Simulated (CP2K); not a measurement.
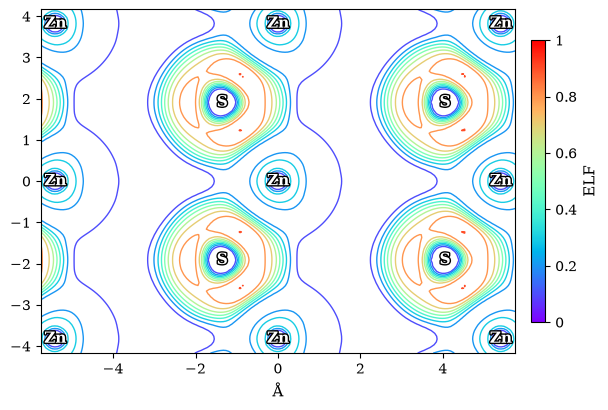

*ZnS. ELF on the (011̄) plane of the conventional cell.*

Space group F-43m; computed pressure about 2 GPa in this cell.

All numbers below come from CP2K, Kohn-Sham DFT of a periodic cell, PBE, GTH-PBE with UZH-TZVP basis.

Q: What do the fields say about this system?

A: Atoms in the plane: Zn and S. Zn–S (2.34 Å): the ELF peaks at about 0.90 in the valence shell of S, 0.8 Å from its nucleus, and is about 0.55 at the midpoint.

The PBE single point behind this (2 atoms in its input) took 87 s of wall time on one thread of Arm Neoverse V1. The host was shared with other jobs, which can slow a run.
